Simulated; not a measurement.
# Charge states of V_S(1) in SrAl₂S₄

An S vacancy (V_S(1)) in SrAl₂S₄ (Cccm), in a supercell of 56 atoms. The energies are PBEsol results of an electronic-structure code. The number in brackets tells inequivalent sites apart, in the order of the run's input. Formation energies are given with chemical potentials of the pure elements. For S this is the S-rich limit, where the defect costs the most; other conditions shift all charge states alike. Each straight piece belongs to one charge state, whose charge is the slope; dots mark the transition levels.

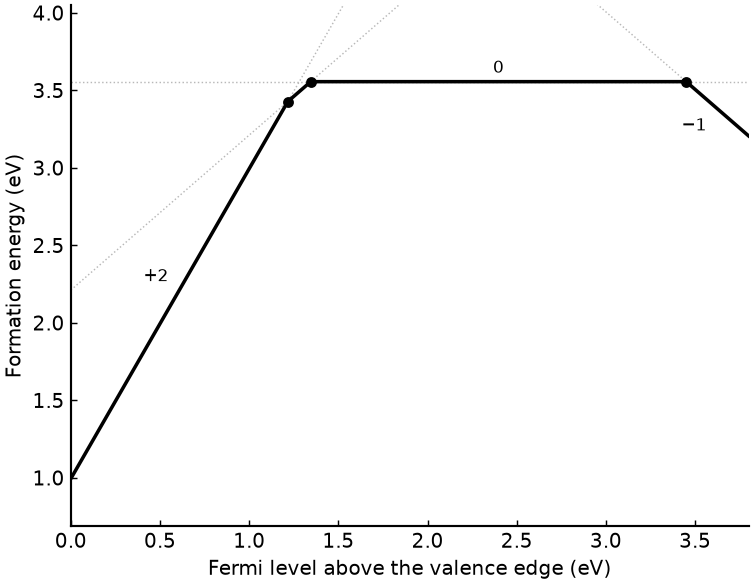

**Which charge state is the lowest with the Fermi level 0.8 eV above the valence edge, and what does the defect cost there?** +2, at 2.59 eV.

**Where is the level ε(+1/0)?** 1.35 eV above the valence edge, which is 2.46 eV below the conduction edge.

**Does it act as a donor or an acceptor when the Fermi level is in the middle of the gap?** Neither: it is neutral there.

Charge states from +2 to −1 were run. Charged states carry corrections for the periodic images and the potential's zero, of up to 0.42 eV. The gap of 3.80 eV is that of PBEsol, which is as a rule too small; with a hybrid functional levels can move by an eV or more too. The host's structure is taken as given; whether SrAl₂S₄ has it at room conditions isn't tested.

Unless a measurement is named, the values are calculated.

Measured cost of this study's runs, whether or not they are used above, all on 4 threads of AMD EPYC 9R45 (Zen 5), shared host:

| run | level | formula | atoms | charge | k-mesh | cutoff | wall time |
| --- | --- | --- | --- | --- | --- | --- | --- |
| cell relaxation | PBEsol | SrAl2S4 | 14 | 0 | 6×6×3 | 420 eV | 13 s |
| DFPT phonons | PBEsol | SrAl2S4 | 14 | 0 | 5×5×3 | 420 eV | 2.2 min |
| relaxation of atoms | PBEsol, spin-polarised | Sr8Al16S31 | 55 | -1 | 1×1×1 | 420 eV | 53 s |
| relaxation of atoms | PBEsol | Sr8Al16S31 | 55 | 0 | 1×1×1 | 420 eV | 12 s |
| relaxation of atoms | PBEsol, spin-polarised | Sr8Al16S31 | 55 | +1 | 1×1×1 | 420 eV | 56 s |
| relaxation of atoms | PBEsol | Sr8Al16S31 | 55 | +2 | 1×1×1 | 420 eV | 21 s |
| relaxation of atoms and bands | PBEsol | SrAl2S4 | 28 | 0 | 1×1×2 | 420 eV | 77 s |
| SCF and fields at the nuclei, from a saved state | PBEsol, spin-polarised | Sr8Al16S31 | 55 | -1 | 2×2×2 | 420 eV | 45 s |
| SCF, from a saved state | PBEsol | Sr8Al16S31 | 55 | 0 | 2×2×2 | 420 eV | 26 s |
| SCF and fields at the nuclei, from a saved state | PBEsol, spin-polarised | Sr8Al16S31 | 55 | +1 | 2×2×2 | 420 eV | 49 s |
| SCF, from a saved state | PBEsol | Sr8Al16S31 | 55 | +2 | 2×2×2 | 420 eV | 22 s |
| SCF and bands | PBEsol | SrAl2S4 | 28 | 0 | 2×2×4 | 420 eV | 2.3 min |
| place-levels (post-processing) | PBEsol | Sr8Al16S31 | 55 | 0 | – | – | 0.14 s |

Each time is that of one step. Some steps read the files of earlier runs, which need not all be listed here.
